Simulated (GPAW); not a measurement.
# KCeS2: which magnetic order is lowest, part 2 of 2

Does KCeS2 prefer parallel or opposed moments, or none?

GPAW 26.7.0; PBE with U = 6 eV on Ce f; plane waves with GPAW's PAW setups, scalar-relativistic.

So far. Step 2 (Order 1, typed as ferro +): After 28 cycles the largest moment stands at 0.950 μB.

**3. Run 2 (antiferro q=(0,0,1/2) +-)**

An opposed order shows whether the pairs that it reverses prefer unlike signs.

This order needs a doubled cell of 8 atoms. Its mesh is chosen so that both cells sample the same points.

File order2.py:

```python
import json
import numpy as np
from ase import Atoms
from ase.parallel import paropen, parprint
from gpaw import GPAW

atoms = Atoms(['K', 'K', 'Ce', 'Ce', 'S', 'S', 'S', 'S'],
    cell=[[2.11791868, 1.22278092, 7.32507657],
         [-2.11791868, 1.22278092, 7.32507657],
         [0.0, -4.89112369, 14.65015314]],
    scaled_positions=[[0.5, 0.5, 0.25],
         [0.5, 0.5, 0.75],
         [0.0, 0.0, 0.0],
         [0.0, 0.0, 0.5],
         [0.26388192, 0.26388192, 0.13194096],
         [0.26388192, 0.26388192, 0.63194096],
         [0.73611808, 0.73611808, 0.36805904],
         [0.73611808, 0.73611808, 0.86805904]],
    pbc=True,
    magmoms=[0.0, 0.0, 1.0, -1.0, 0.0, 0.0, 0.0, 0.0])
atoms.calc = GPAW(mode={'name': 'pw', 'ecut': 700},
    xc='PBE',
    kpts={'size': (6, 6, 3), 'gamma': True},
    occupations={'name': 'fermi-dirac', 'width': 0.02},
    convergence={'density': 1e-05, 'energy': 1e-05},
    maxiter=200,
    setups={'Ce': ':f,6.0'},
    txt='order2.txt')
e = atoms.get_potential_energy(force_consistent=True)
res = {'free_energy': e, 'energy_sigma0': atoms.get_potential_energy(), 'fermi_energy': atoms.calc.get_fermi_level()}
res['moments'] = atoms.get_magnetic_moments().tolist()
res['total'] = atoms.get_magnetic_moment()
parprint('site moments (muB):', np.round(res['moments'], 3))
parprint(f"total moment: {res['total']:.3f} muB")
parprint(f'free energy: {e:.6f} eV')
atoms.calc.write('order2.gpw')
with paropen('results.json', 'w') as f:
    json.dump(res, f)
```

The run is started by

```
$ OMP_NUM_THREADS=1 mpirun -n 2 gpaw python order2.py > order2.log
```

Numbers of over 12 decimals in the logs are rounded to 6 here.

Output:

```text
UserWarning: The angles between your unit-cell vectors are 31.8, 31.8 and 31.8 degrees.  Results may be wrong!  Please Niggli-reduce your unit-cell so that the angles are closer to 90 degrees:

  from ase.build import niggli_reduce
  niggli_reduce(atoms)

UserWarning: The angles between your unit-cell vectors are 31.8, 31.8 and 31.8 degrees.  Results may be wrong!  Please Niggli-reduce your unit-cell so that the angles are closer to 90 degrees:

  from ase.build import niggli_reduce
  niggli_reduce(atoms)

site moments (muB): [ 0.     0.     0.961 -0.961 -0.003  0.003  0.003 -0.003]
total moment: 0.000 muB
free energy: -43.612038 eV

--- order2.txt ---
Input parameters:
  mode=PW(ecut=700),
  convergence={'density': 1e-05, 'energy': 1e-05},
  kpts=MonkhorstPack(size=(6, 6, 3), gamma=True),
  maxiter=200,
  occupations=Occupations(name='fermi-dirac', width=0.02),
  setups={'Ce': ':f,6.0'},
  xc=XC(name='PBE')

Diagonalizing LCAO Hamiltonian
Converting LCAO to pw mode

       S

       K
         S

       S
         K

       Ce
         S

         Ce

Atoms  # Å, Bohr magnetons
|   | symbol |         x |         y |         z |    initial magnetic moments |
|---|--------|-----------|-----------|-----------|-----------------------------|
| 0 |      K |  0.000000 | -0.000000 | 10.987615 | ( 0.0000,  0.0000,  0.0000) |
| 1 |      K |  0.000000 | -2.445562 | 18.312691 | ( 0.0000,  0.0000,  0.0000) |
| 2 |     Ce |  0.000000 |  0.000000 |  0.000000 | ( 0.0000,  0.0000,  1.0000) |
| 3 |     Ce |  0.000000 | -2.445562 |  7.325077 | ( 0.0000,  0.0000, -1.0000) |
| 4 |      S | -0.000000 | -0.000000 |  5.798866 | ( 0.0000,  0.0000,  0.0000) |
| 5 |      S | -0.000000 | -2.445562 | 13.123942 | ( 0.0000,  0.0000,  0.0000) |
| 6 |      S |  0.000000 | -0.000000 | 16.176364 | ( 0.0000,  0.0000,  0.0000) |
| 7 |      S |  0.000000 | -2.445562 | 23.501440 | ( 0.0000,  0.0000,  0.0000) |

Unit cell  # Å
| periodic |         x |         y |         z |   lengths |    angles |
|----------|-----------|-----------|-----------|-----------|-----------|
|      yes |  2.117919 |  1.222781 |  7.325077 |  7.722533 | 31.834863 |
|      yes | -2.117919 |  1.222781 |  7.325077 |  7.722533 | 31.834863 |
|      yes |  0.000000 | -4.891124 | 14.650153 | 15.445066 | 31.834863 |

Number of symmetries: 4

BZ-sampling:
  Number of BZ points: 108
  Number of IBZ points: 34

  Monkhorst-Pack size: [6, 6, 3]
  Monkhorst-Pack shift: [0.083333, 0.083333, 0.0]

Plane wave coefficients: 9616
Cutoff: 700.0 eV

Spin-components: 2 (collinear spins)
Bands:           44
Projectors:      46
Spin-degeneracy: 1
Datatype:        complex128

Parallelization:
  kpt:    2
  domain: 1
  band:   1

Density:
  Valence electrons: 66.0
  Components: 2
  Grid points: [48 48 96]
  Charge: 0.0  # |e|

Potential:
  Grid points: [48 48 96]

[... setups left out ...]
Reference energy: -558403.631356  # eV

eigensolver:
  PPCG
  Converge bands: occupied
  niter=2

density mixing:
  MSR1-Mixer
  Pratt-step length: 0.05
  Maximum mixing coefficient: 0.75
  Old densities: 10
  SVD Regularization: 0.005
  Good broyden scale: 1.0
  Trust region scale: 1.0
  Backstep threshold: 4.0
  History deletion threshold: 6.0
  Fourier metric: weight=20.0, sigma=0.015

occupation numbers:
  Fermi-Dirac:
    width: 0.0200  # eV

poisson solver:
  ecut: 5600.0  # eV

xc functional:
  name: PBE with 2 nearest neighbor stencil

convergence criteria:
- Maximum integral of absolute [dens]ity change: 1e-05 electrons / valence electron
- Maximum [total energy] change in last 3 cyles: 1e-05 eV / valence electron
- Maximum integral of absolute [eigenst]ate change: 4e-08 eV^2 / valence electron
maximum number of iterations: 200

SCF iterations
|iter     |      energy | eigst |  dens |  magmom |
|---------|-------------|-------|-------|---------|
|iter:   1|  -42.136706 | +0.34 |       |  +0.0000|
|iter:   2|  -41.251170 | -0.84 | -0.93 |  -0.0000|
|iter:   3|  -40.630295 | -0.34 | -0.98 |  +0.0000|
|iter:   4|  -42.524939 | -0.79 | -1.21 |  -0.0000|
|iter:   5|  -43.377618 | -1.07 | -1.47 |  +0.0000|
|iter:   6|  -43.567579 | -1.49 | -1.95 |  +0.0000|
|iter:   7|  -43.603214 | -2.47 | -2.40 |  +0.0000|
|iter:   8|  -43.609232 | -3.13 | -2.78 |  +0.0000|
|iter:   9|  -43.610051 | -3.64 | -3.14 |  +0.0000|
|iter:  10|  -43.611365 | -3.30 | -3.35 |  -0.0000|
|iter:  11|  -43.611926 | -3.36 | -3.41 |  -0.0000|
|iter:  12|  -43.612024c| -4.10 | -3.66 |  -0.0000|
|iter:  13|  -43.612034c| -5.33 | -4.25 |  -0.0000|
|iter:  14|  -43.612037c| -5.40 | -4.58 |  -0.0000|
|iter:  15|  -43.612037c| -6.48 | -4.94 |  -0.0000|
|iter:  16|  -43.612038c| -6.96 | -5.40c|  +0.0000|
|iter:  17|  -43.612038c| -7.49c| -5.80c|  +0.0000|

Converged in 17 steps
Energy contributions relative to reference atoms: (reference = -558403.631356)

Energy contributions:
  Kinetic:          50.839541
  Coulomb:         -47.783911
  Zero:             -1.746703
  External:          0.000000
  Xc:              -44.920964
  Entropy:           0.000000
  Spinorbit:         0.000000
  ----------------------------
  Free energy:     -43.612038
  Extrapolated:    -43.612038

dipole moment: (0.000000, -0.000007, -278.996536)  # |e|*Ang

Total magnetic moment: (0.000000, 0.000000, 0.000000)

Local magnetic moments
|        x |        y |         z |
|----------|----------|-----------|
| 0.000000 | 0.000000 |  0.000000 |  # K    0
| 0.000000 | 0.000000 |  0.000000 |  # K    1
| 0.000000 | 0.000000 |  0.960861 |  # Ce   2
| 0.000000 | 0.000000 | -0.960861 |  # Ce   3
| 0.000000 | 0.000000 | -0.002658 |  # S    4
| 0.000000 | 0.000000 |  0.002658 |  # S    5
| 0.000000 | 0.000000 |  0.002658 |  # S    6
| 0.000000 | 0.000000 | -0.002658 |  # S    7

Fermi level: 5.711
Eigenvalues  # (at kpt = [0.000, 0.000, 0.000])
| band index |      eig [eV] | occ [0-1] |      eig [eV] | occ [0-1] |
|------------|---------------|-----------|---------------|-----------|
|          0 |       -29.026 |     1.000 |       -29.026 |     1.000 |
|        ... |               |           |               |           |
|         25 |         2.954 |     1.000 |         2.954 |     1.000 |
|         26 |         2.956 |     1.000 |         2.956 |     1.000 |
|         27 |         3.259 |     1.000 |         3.259 |     1.000 |
|         28 |         3.489 |     1.000 |         3.489 |     1.000 |
|         29 |         3.735 |     1.000 |         3.735 |     1.000 |
|         30 |         3.921 |     1.000 |         3.921 |     1.000 |
|         31 |         4.118 |     1.000 |         4.118 |     1.000 |
|         32 |         4.118 |     1.000 |         4.118 |     1.000 |
|         33 |         8.856 |     0.000 |         8.856 |     0.000 |
|         34 |         9.014 |     0.000 |         9.014 |     0.000 |
|         35 |         9.079 |     0.000 |         9.079 |     0.000 |
|         36 |         9.162 |     0.000 |         9.162 |     0.000 |
|         37 |         9.174 |     0.000 |         9.174 |     0.000 |
|         38 |         9.513 |     0.000 |         9.513 |     0.000 |
|         39 |         9.621 |     0.000 |         9.621 |     0.000 |
|         40 |         9.664 |     0.000 |         9.664 |     0.000 |
|        ... |               |           |               |           |
|         43 |         9.987 |     0.000 |         9.987 |     0.000 |

Gap: 2.612 eV
Transition (v -> c):
  (s=1, k=0, n=32, [0.00, 0.00, 0.00]) -> (s=1, k=12, n=33, [0.33, -0.17, -0.33])
Direct/indirect transitions are different
Direct gap: 2.695 eV
Transition at: (s=1, k=21, n=32, [0.33, 0.33, -0.33])
```

Wall time 19 min (2 MPI ranks of Arm Neoverse V2, shared host); peak memory 2.1 GiB; 38 min of CPU time.

Spin moment in the augmentation sphere by atom:

```
atom  spin moment in the augmentation sphere (μB)
  K1                                        0.000
  K2                                        0.000
 Ce3                                        0.961
 Ce4                                       -0.961
  S5                                       -0.003
  S6                                        0.003
  S7                                        0.003
  S8                                       -0.003
```

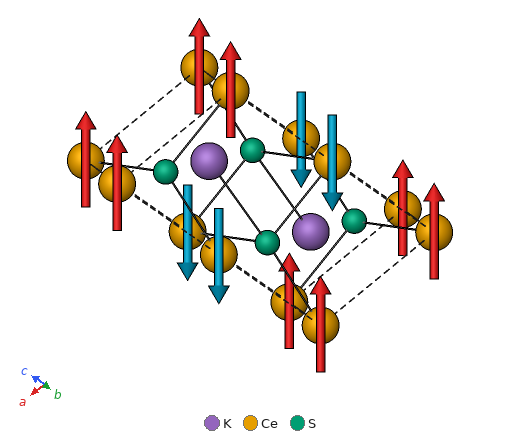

Spin moment in the augmentation sphere as arrows, the longest 0.961 μB. Up and down stand for the sign. Arrows give size and sign along the axis of quantisation, drawn up and down the page. The two directions have two colours. Bonds to atoms that aren't drawn are left out. Some periodic images of atoms are drawn too.

Numbers from this step:

```
magnetization : 0 μB
final state   : antiferromagnetic
```

It lies 1359 meV a seeded atom under the first start, and its largest moment is 0.961 μB against 0.950 μB.

**4. Order 3, typed as no spin polarisation**

A run without seeds gives the energy of the state without moments.

File nospin.py:

```python
import json
import numpy as np
from ase import Atoms
from ase.parallel import paropen, parprint
from gpaw import GPAW

atoms = Atoms(['K', 'Ce', 'S', 'S'],
    cell=[[2.11791868, 1.22278092, 7.32507657],
         [-2.11791868, 1.22278092, 7.32507657],
         [0.0, -2.44556184, 7.32507657]],
    scaled_positions=[[0.5, 0.5, 0.5],
         [0.0, 0.0, 0.0],
         [0.26388192, 0.26388192, 0.26388192],
         [0.73611808, 0.73611808, 0.73611808]],
    pbc=True)
atoms.calc = GPAW(mode={'name': 'pw', 'ecut': 700},
    xc='PBE',
    kpts={'size': (6, 6, 6), 'gamma': True},
    occupations={'name': 'fermi-dirac', 'width': 0.02},
    convergence={'density': 1e-05, 'energy': 1e-05},
    maxiter=200,
    setups={'Ce': ':f,6.0'},
    txt='nospin.txt')
e = atoms.get_potential_energy(force_consistent=True)
res = {'free_energy': e, 'energy_sigma0': atoms.get_potential_energy(), 'fermi_energy': atoms.calc.get_fermi_level()}
parprint(f'free energy: {e:.6f} eV')
atoms.calc.write('nospin.gpw')
with paropen('results.json', 'w') as f:
    json.dump(res, f)
```

The run is started by

```
$ OMP_NUM_THREADS=1 mpirun -n 2 gpaw python nospin.py > nospin.log
```

Output:

```text
UserWarning: The angles between your unit-cell vectors are 31.8, 31.8 and 31.8 degrees.  Results may be wrong!  Please Niggli-reduce your unit-cell so that the angles are closer to 90 degrees:

  from ase.build import niggli_reduce
  niggli_reduce(atoms)

[...]
|          0 |       -29.891 |     2.000 |
|        ... |               |           |
|          8 |        -6.707 |     2.000 |
|          9 |        -5.787 |     2.000 |
|         10 |         1.717 |     2.000 |
|         11 |         2.532 |     2.000 |
[...]
|         20 |         7.656 |     0.000 |
|         21 |         7.656 |     0.000 |
|         22 |         7.730 |     0.000 |
|         23 |         7.927 |     0.000 |

No gap
No difference between direct/indirect transitions

[key lines of the parts left out:]
Free energy:     -19.751603
Converged in 19 steps
dipole moment: (-0.000000, 0.000000, -142.236063)  # |e|*Ang
Fermi level: 6.646
```

Elapsed: 2.4 min, on 2 MPI ranks; peak memory 0.76 GiB; 4.7 min of CPU time.

Numbers from this step:

```yaml
final_state: non-magnetic (no spin polarisation)
```

It lies 695 meV a seeded atom over the first start.

**5. Energies of the orders**

These are free energies at a smearing of 0.02 eV, so its entropy term is in the differences. They are divided by the number of seeded atoms, so that cells of unlike size compare. Wavevectors q in the names are fractions of the reciprocal vectors of the first run's cell.

Orders:

```
                   start        final state  typed order kept  energy over the lowest (meV a seeded atom)  largest site moment (μB)  net moment (μB a primitive cell)  mesh matched  CPU time (s)
                 ferro +      ferromagnetic               yes                                        1359                    0.9499                                 1           yes         858.2
antiferro q=(0,0,1/2) +-  antiferromagnetic               yes                                           0                    0.9609                                 0           yes          2261
    no spin polarisation       non-magnetic                 -                                        2054                         0                                 0           yes         284.9
```

**6. What came out**

- moments, largest by run: 0.950, 0.961, 0 μB
- spread of the energies: 2054 meV a seeded atom

What this shows: No order can be named lowest. Under a U these runs may have ended in unlike orbital states: their energies lie far apart for exchange between like ions, or the runs differ in kind. The occupations were not compared, so the differences can't be taken as exchange energies. Open f shells have many stationary orbital fillings, so the state need not be the lowest, and spin-only moments miss the orbital part.

[Logs and program files are shortened in this print: banners, set-up blocks, solver, clock and traceback lines can be left out without a mark of their own.]

[Logs are printed without paths, hosts, clocks, repeated set-up lines and the standing remarks that a program may print on its own settings, such as how far it seeks lower states.]

[Hosts, paths, dates, database ids (printed as entryN), source tags and the programs' standing remarks are cut or masked in the printed files.]

[Where a cell is said to come from a database of computed structures, the database is the Materials Project.]
